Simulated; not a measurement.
# ZnS (Wurtzite-2H, P6_3mc): zone-centre modes under pressure, part 2 of 3

Wanted: Grüneisen parameters and pressure coefficients of the modes of ZnS (Wurtzite-2H, P6_3mc).

DFT PBE, scalar-relativistic, plane waves, PAW; PAW set soft_1.

So far: The starting structure; Bringing the structure to rest.

The database entry behind the starting cell differs from later determinations by our own check (about 0.4 % short), so it need not match the best structure at ambient conditions.

## (3) Tight relaxation

A first tight relaxation and response on 9×9×6 k points, not shown, drew a warning on the mesh, so the tight relaxation is repeated on 12×12×8 points.

The input, input.yaml:

```yaml
crystal:
  lattice:
    - [3.8452943604, 0.0, 0.0]
    - [-1.9226471802, 3.3301226011, 0.0]
    - [0.0, 0.0, 6.3055085914]
  atoms:
    - { symbol: S, position: [0.3333333333, 0.6666666667, 0.3797622411] }
    - { symbol: S, position: [0.6666666667, 0.3333333333, 0.8797622411] }
    - { symbol: Zn, position: [0.3333333333, 0.6666666667, 0.0052377589] }
    - { symbol: Zn, position: [0.6666666667, 0.3333333333, 0.5052377589] }
kpoints:
  mp_grid: { grid: [12, 12, 8] }
hamiltonian:
  xc: pbe
  pseudopotentials: { kind: paw, paw: { folder: soft_1 } }
scf:
  occupations: { method: fixed }
output:
  forces: true
  stress: true
  eigenvalues: true
relax:
  adjacent_minimum: "off"
  f_tol: 0.001
  max_steps: 60
  cell: { stress_tol: 0.01 }
```

The run is started by

```bash
$ dft run input.yaml --threads 8 --pin off --max-ram 16384MiB --backend cpu --events-out ev --progress --plain --runs-dir out
```

Numbers of over 12 decimals in the logs are rounded to 6 here.

Log:

```text
[...]
Crystal: 4 atoms, lattice volume = 80.744 Å³
Basis set: ecut = 420 eV, 1581 PW (Γ), exchange–correlation on 54×54×90 points (8 copies of the dense FFT grid, shifted against one another)
Bands: 22, of which v1, the nominal top of the filled ones, is band 18 counted from 1 (17 counted from 0)
Symmetry: 12 space group operations
[...]
k-points: 95 of 1152 (time reversal used)
[...]
--- Relaxed structure (1 steps of the walk, 1 accepted, 1 SCFs on fresh bases) ---
[...]
cell:  # Å, volume = 80.7439 Å³
    - [3.845294, 0.0, 0.0]
    - [-1.922647, 3.330123, 0.0]
    - [0.0, 0.0, 6.3055085914]
  atoms:
    - { symbol: S, position: [0.333333, 0.666667, 0.379762] }
    - { symbol: S, position: [0.666667, 0.333333, 0.879762] }
    - { symbol: Zn, position: [0.333333, 0.666667, 0.00523776] }
    - { symbol: Zn, position: [0.666667, 0.333333, 0.5052377589] }
[key lines of the parts left out:]
SCF converged after 6 iterations
Free energy (F): -8445.460897 eV
Fermi energy:    5.493881 eV
P = ⅓ Tr σ = -0.0034 GPa (-0.034 kbar)
```

The job ended after 6.8 s (8 threads of Intel Xeon at 2.70GHz, shared host; peak memory 0.54 GiB; 45 s of CPU time).

Little changed from the start: no atom moved by 0.005 Å and no cell edge by 0.1 %.

Numbers from this step:

```
pressure : -0.003424 GPa
```

The largest force component left is 0.10 meV/Å and the pressure is -0.003 GPa, within the tolerances set. The cell now holds 20.19 Å³/atom.

## (4) Modes at rest

The modes at rest are the reference of the series, and the response to a field gives the dielectric tensor and the Born charges.

Edit input.yaml of step 3 so:

```diff
@@ -18,9 +18,7 @@
 output:
-  forces: true
-  stress: true
   eigenvalues: true
-relax:
-  adjacent_minimum: "off"
-  f_tol: 0.001
-  max_steps: 60
-  cell: { stress_tol: 0.01 }
+phonons:
+  method: dfpt
+  dielectric: true
+  rigid_motions: translations
+  raman: true
```

Log:

```text
[...]
Crystal: 4 atoms, lattice volume = 80.744 Å³
Basis set: ecut = 420 eV, 1581 PW (Γ), exchange–correlation on 54×54×96 points (8 copies of the dense FFT grid, shifted against one another)
Bands: 22, of which v1, the nominal top of the filled ones, is band 18 counted from 1 (17 counted from 0)
Symmetry: 12 space group operations
k-points: 320 of 1152 (irreducible under 2 space group operations, time reversal used)
[...]
SCF iter   1: F=—  HF=-8445.650932 eV  |F-HF|=—  |Δ(HF+E_count)|=         —  Δρ=4.12e-2  dr2=8.27e-1  ethr=3.10e-3  ⟨swp⟩=5.1  Hψ=35237  notcnv=0  defer=605
[...]
SCF iter  11: F=-8445.460897 eV  HF=-8445.460897 eV  |F-HF|=3.46e-11  |Δ(HF+E_count)|=  2.56e-10  Δρ=1.93e-7  dr2=2.25e-11  ethr=1.00e-12  ⟨swp⟩=10.9  Hψ=54516  notcnv=0
SCF 1 converged in 11 iterations: F = -8445.460897 eV  dr2 = 2.25e-11
[...]
DFPT response loops at Γ: preconditioner auto → Resta (q_TF=auto, 2.385 Å⁻¹)  ε∞=5.4 (no band partly filled); β = 1.00, the filter's whole step (`scf.mixing.beta` (0.50) is not read by the response loops at its default; to damp them type it under 1.00, their step now; it binds the ground state too); Broyden in place of MSR1
── the response to a field inside a basis, on 12×12×8 k-points: an SCF that follows is theirs, and a resumed run solves both again ──
Bands: 19, of which v1, the nominal top of the filled ones, is band 18 counted from 1 (17 counted from 0)
k-points: 168
[...]
Eigensolver: Dense (168 Hₖ)
SCF iter   1: F=—  HF=-8445.457554 eV  |F-HF|=—  |Δ(HF+E_count)|=         —  Δρ=1.42e-4  dr2=4.98e-6  ethr=1.00e-1
[...]
SCF iter   6: F=-8445.457555 eV  HF=-8445.457555 eV  |F-HF|=2.36e-11  |Δ(HF+E_count)|=  3.98e-10  Δρ=1.74e-7  dr2=3.05e-11  ethr=1.00e-12
SCF 1 converged in 6 iterations: F = -8445.457555 eV  dr2 = 3.05e-11
[...]
SCF converged after 11 iterations
Free energy (F): -8445.460897 eV
[...]
Internal energy: -8445.460897 eV  (E = F + TS)
E sigma→0 (E₀):  -8445.460897 eV
Fermi energy:    5.493882 eV
[...]
--- Band table (eV; the first three rows and the last of 320) ---
  k-point 0: bands = [... 14 lower, 4.6379, 5.4194, 5.4939, 5.4939, 7.5684, 8.5392, 11.7983, 11.7983]
  k-point 1: bands = [... 14 lower, 4.6679, 5.0675, 5.4582, 5.4582, 7.8854, 8.5776, 11.8199, 11.8199]
  k-point 2: bands = [... 14 lower, 4.7542, 4.7542, 5.3582, 5.3582, 8.4652, 8.6865, 11.7391, 11.8931]
  k-point 319: bands = [... 14 lower, 3.0626, 3.0626, 4.1004, 4.1004, 9.9138, 9.9138, 11.7717, 11.7717]
--- Phonons (Γ-DFPT): 4 representative perturbations + reference, on 320 of 1152 k-points (Σ response iterations 13) ---
  k mesh reduced under 2 symmetry operations, with k and −k counted as one. Each operation leaves every solved perturbation unchanged. A smaller set is not considered because the run solves the response to a homogeneous field
  ASR residual: 1.376e-4 → 0.000e0 eV/Å²; symmetrization residual: 2.200e-5 eV/Å²
  ASR residual per site (eV/Å²): 8.13e-5 8.13e-5 1.38e-4 1.38e-4
  Γ frequencies (cm⁻¹): 0.00 0.00 0.00 70.21 70.21 187.65 257.08 262.79 262.79 268.07 268.07 321.35
  ε∞ (high-frequency dielectric tensor):
        5.819962     0.000000     0.000000
        0.000000     5.819962    -0.000000
        0.000000    -0.000000     5.934812
  ε⁰ (static dielectric tensor: ions relaxed, cell fixed):
        8.977072     0.000000     0.000000
        0.000000     8.977072     0.000000
        0.000000     0.000000     9.587249
  ε⁰ − ε∞ (ionic part):
        3.157110     0.000000     0.000000
        0.000000     3.157110     0.000000
        0.000000     0.000000     3.652437
  softest optical mode at Γ: 70.21 cm⁻¹; the repairs (sum rule, projections) moved no ω² at Γ by more than (1.71 cm⁻¹)²
  Born effective charges Z* (e; rows j = field, columns β = displacement):
    site 0:
        -1.96161   -0.00000   -0.00000
        -0.00000   -1.96161    0.00000
        -0.00000   -0.00000   -2.06411
    site 1:
        -1.96161   -0.00000   -0.00000
         0.00000   -1.96161   -0.00000
        -0.00000    0.00000   -2.06411
    site 2:
         1.96161    0.00000    0.00000
         0.00000    1.96161    0.00000
         0.00000    0.00000    2.06411
    site 3:
         1.96161    0.00000    0.00000
         0.00000    1.96161   -0.00000
         0.00000   -0.00000    2.06411
  Z* charge neutrality: 1.618e-3 e pre-enforcement
  solved inside a basis spanned on kpoints, on 12×12×8 k-points transformed towards the longest dipole: ε∞ is read to err by 1.9e-2, Z* by 1.4e-2 e (field_mesh: kpoints solves on kpoints); Z* is corrected for what the basis lacks
  Raman tensors (in the event stream and the table raman_tensors.tsv): an entry may err by 3.4e-2 Å², one of the second-order susceptibility by 9.1e-1 pm/V (basis, points and sum rule); their sum over the sites missed zero by 3.360e-4 Å² ahead of its enforcement
  optical modes at Γ without the LO–TO term, one row a degenerate level:
      ω (cm⁻¹)  modes    IR ((D/Å)²/amu)  static Raman (Å⁴/amu)  depolarisation
         70.21      2             0.0000                 0.1368           0.750
        187.65      1             0.0000                 0.0000               —
        257.08      1             9.1387                 2.9481           0.694
        262.79      2            16.5073                 3.0605           0.750
        268.07      2             0.0000                 4.0238           0.750
        321.35      1             0.0000                 0.0000               —
  optical modes at Γ + LO–TO along q̂ = [1.0000, 0.0000, 0.0000]:
      ω (cm⁻¹)  modes    IR ((D/Å)²/amu)  static Raman (Å⁴/amu)  depolarisation
         70.21      2             0.0000                 0.1368           0.750
        187.65      1             0.0000                 0.0000               —
        257.08      1             9.1387                 2.9481           0.694
        262.79      1             8.2536                 1.5302           0.750
        268.07      2             0.0000                 4.0238           0.750
        321.35      1             0.0000                 0.0000               —
        326.37      1             8.2536                 0.2839           0.750
  optical modes at Γ + LO–TO along q̂ = [0.0000, 1.0000, 0.0000]:
      ω (cm⁻¹)  modes    IR ((D/Å)²/amu)  static Raman (Å⁴/amu)  depolarisation
         70.21      2             0.0000                 0.1368           0.750
        187.65      1             0.0000                 0.0000               —
        257.08      1             9.1387                 2.9481           0.694
        262.79      1             8.2536                 1.5302           0.750
        268.07      2             0.0000                 4.0238           0.750
        321.35      1             0.0000                 0.0000               —
        326.37      1             8.2536                 0.2839           0.750
  optical modes at Γ + LO–TO along q̂ = [0.0000, 0.0000, 1.0000]:
      ω (cm⁻¹)  modes    IR ((D/Å)²/amu)  static Raman (Å⁴/amu)  depolarisation
         70.21      2             0.0000                 0.1368           0.750
        187.65      1             0.0000                 0.0000               —
        262.79      2            16.5073                 3.0605           0.750
        268.07      2             0.0000                 4.0238           0.750
        321.35      1             0.0000                 0.0000               —
        326.75      1             9.1387                 4.5541           0.589
```

Wall time 5.3 min (8 threads); peak memory 2.8 GiB; 35 min of CPU time.

Numbers from this step:

```yaml
sum_rule_residual_before_enforcement: 1.38e-4 eV/Å²
miss_of_the_charge_sum_rule: 0.001618 e
estimated_error_of_the_dielectric_tensor: 0.01940
estimated_error_of_the_born_charges: 0.01440 e
point_group: 6mm
highest_optical_mode_at_the_zone_centre_no_lo_to_term: 321.4 cm⁻¹
lowest_optical_zone_centre_mode: 70.21 cm⁻¹
mean_high_frequency_dielectric_constant: 5.858
largest_born_charge_third_of_the_trace: -1.996 e
mean_static_dielectric_constant: 9.180
top_of_the_zone_centre_spectrum_with_the_field: 326.8 cm⁻¹
```

Without the LO-TO term. Patterns of degenerate modes are one choice out of their space. The modes at Γ (shares of kinetic energy by element, %):

```csv
mode,frequency (cm⁻¹),symmetry,S %,Zn %
1,0.0,acoustic,33,67
2,0.0,acoustic,33,67
3,0.0,acoustic,33,67
4,70.2,E2,24,76
5,70.2,E2,24,76
6,187.7,B1,3,97
7,257.1,A1,67,33
8,262.8,E1,67,33
9,262.8,E1,67,33
10,268.1,E2,76,24
11,268.1,E2,76,24
12,321.4,B1,97,3
```

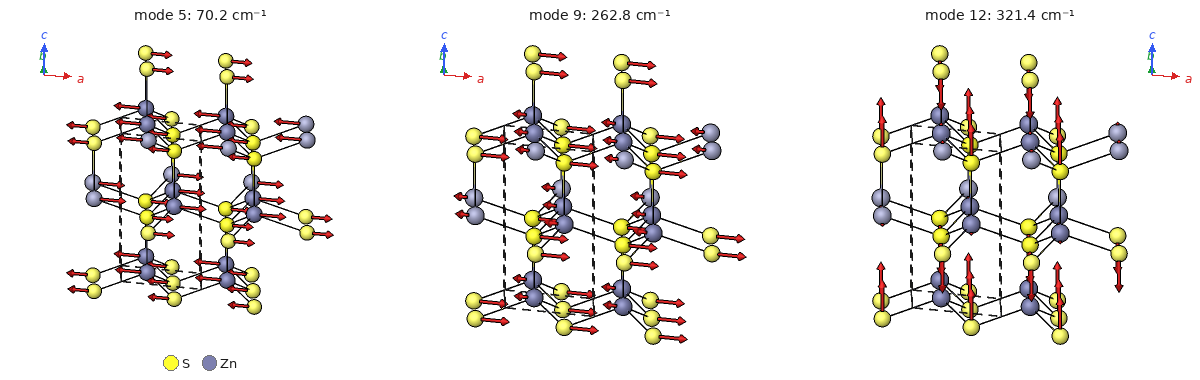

Displacement patterns of modes 5, 9 and 12 at Γ; arrows are exaggerated. 2×2×1 cells are drawn. Some periodic images of atoms are drawn too.

Optical modes at the zone centre, without and with the macroscopic field of the longitudinal modes; each column is sorted by frequency, so a row need not hold one and the same mode. Modes with and without the field, by row:

```csv
rank among optical modes,no field (cm⁻¹),"q along (1, 0, 0) (cm⁻¹)","q along (0, 0, 1) (cm⁻¹)"
1,70.2,70.2,70.2
2,70.2,70.2,70.2
3,187.7,187.7,187.7
4,257.1,257.1,262.8
5,262.8,262.8,262.8
6,262.8,268.1,268.1
7,268.1,268.1,268.1
8,268.1,321.4,321.4
9,321.4,326.4,326.8
```

Born charge (rows field, columns displacement) (e), principal values of the symmetric part by kind of site:

```csv
atom,atoms with these values,low,middle,high,mean
S1,2,-2.06,-1.96,-1.96,-2.00
Zn3,2,1.96,1.96,2.06,2.00
```

In full for Zn3:

```
1.96 0.00 0.00
0.00 1.96 0.00
0.00 0.00 2.06
```

High-frequency dielectric tensor:

```
5.82 0.00 0.00
0.00 5.82 0.00
0.00 0.00 5.93
```

Static dielectric tensor (ions relaxed, fixed cell):

```
8.98 0.00 0.00
0.00 8.98 0.00
0.00 0.00 9.59
```

Transverse modes. Lines of the infrared spectrum (strongest = 100):

```csv
position (cm⁻¹),label,relative intensity
70,E2,0.0
188,B1,0.0
257,A1,55
263,E1,100
268,E2,0.0
321,B1,0.0
```

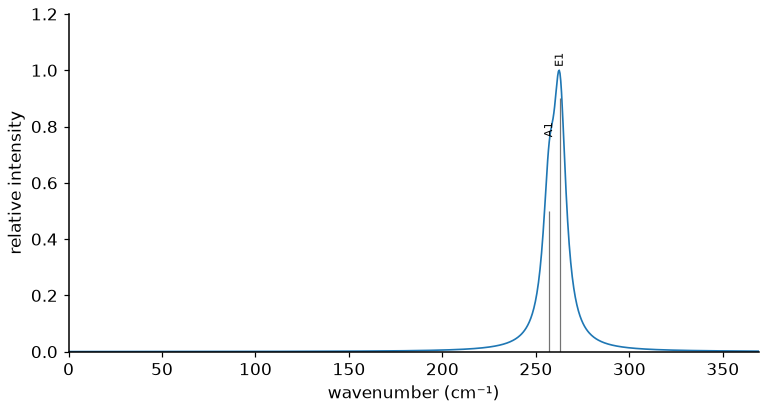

The infrared spectrum, broadened with Lorentzians of width 8 cm⁻¹; bars mark the lines.

Activity x (w_L - w)^4 (n + 1)/w, 532 nm, 300 K; the tensors are static ones, while 532 nm light lies above the computed direct gap, where resonance would change the heights; modes without the macroscopic field alone. Raman lines, with heights relative to the strongest:

```csv
position (cm⁻¹),label,relative intensity
70,E2,34
188,B1,0.0
257,A1,78
263,E1,78
268,E2,100
321,B1,0.0
```

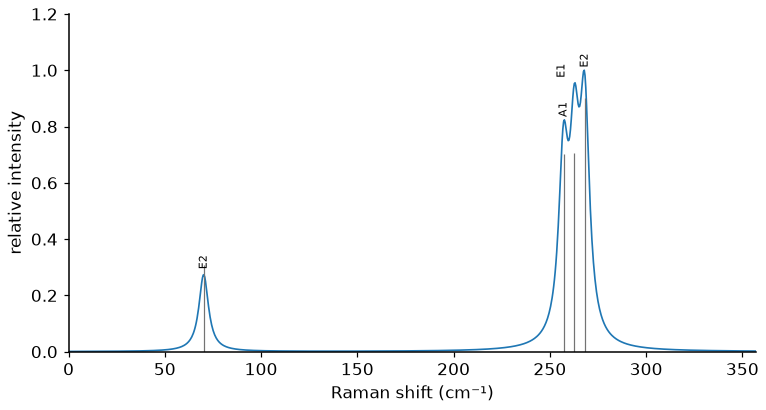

The Raman spectrum, broadened with Lorentzians of width 6 cm⁻¹; bars mark the lines.

Before it was imposed, the acoustic sum rule was missed by 1.4e-4 eV/Å² and the charge sum rule by 0.0016 e. Small misses are needed for a sound result but don't prove that mesh and cutoff are converged. The lowest optical mode is real, 70.2 cm⁻¹.

## (5) Relaxation of a member: 1.06 times the volume at rest

The cell is set to 1.06 times the volume at rest, and shape and atoms relax at that volume.

input.yaml, the sections that differ from step 4:

```yaml
crystal:
  lattice:
    - [3.9218382917, 0.0, 0.0]
    - [-1.9609191459, 3.3964115901, 0.0]
    - [0.0, 0.0, 6.4254833709]
  atoms:
    - { symbol: S, position: [0.3333333333, 0.6666666667, 0.379944762] }
    - { symbol: S, position: [0.6666666667, 0.3333333333, 0.879944762] }
    - { symbol: Zn, position: [0.3333333333, 0.6666666667, 0.005055238] }
    - { symbol: Zn, position: [0.6666666667, 0.3333333333, 0.505055238] }
output:
  forces: true
  stress: true
  eigenvalues: true
relax:
  adjacent_minimum: "off"
  f_tol: 0.001
  max_steps: 60
  cell: { stress_tol: 0.01, fix: [volume] }
# kpoints, hamiltonian, scf: as in step 4
# phonons: removed
```

Log:

```text
[...]
Crystal: 4 atoms, lattice volume = 85.589 Å³
Basis set: ecut = 420 eV, 1713 PW (Γ), exchange–correlation on 54×54×90 points (8 copies of the dense FFT grid, shifted against one another)
Bands: 22, of which v1, the nominal top of the filled ones, is band 18 counted from 1 (17 counted from 0)
Symmetry: 12 space group operations
[...]
k-points: 95 of 1152 (time reversal used)
[...]
--- Relaxed structure (3 steps of the walk, 3 accepted, 1 SCFs on fresh bases) ---
[...]
cell:  # Å, volume = 85.5886 Å³
    - [3.922286, 2.8870692501790147e-11, 0]
    - [-1.961143, 3.396799, 0]
    - [0, 0, 6.424018]
  atoms:
    - { symbol: S, position: [0.333333, 0.666667, 0.380031] }
    - { symbol: S, position: [0.666667, 0.333333, 0.880031] }
    - { symbol: Zn, position: [0.333333, 0.666667, 0.00496887] }
    - { symbol: Zn, position: [0.666667, 0.333333, 0.504969] }
[key lines of the parts left out:]
SCF converged after 5 iterations
Free energy (F): -8445.404382 eV
Fermi energy:    4.779334 eV
P = ⅓ Tr σ = -3.5436 GPa (-35.436 kbar)
```

It took 13 s on 8 threads; peak memory 0.56 GiB.

Little changed from the start: no atom moved by 0.005 Å and no cell edge by 0.1 %.

This step gave:

```yaml
pressure: -3.544 GPa
gap_on_the_k_mesh: 1.825 eV
volume_per_atom: 21.40 Å³
```

The largest force component left is 0.48 meV/Å, at a pressure of -3.54 GPa.

(Part 2 of 3 ends here.)

[Logs are printed without paths, hosts, clocks, repeated set-up lines and the standing remarks that a program may print on its own settings, such as how far it seeks lower states.]

[Hosts, paths, dates, database ids (printed as entryN), source tags and the programs' standing remarks are cut or masked in the printed files.]
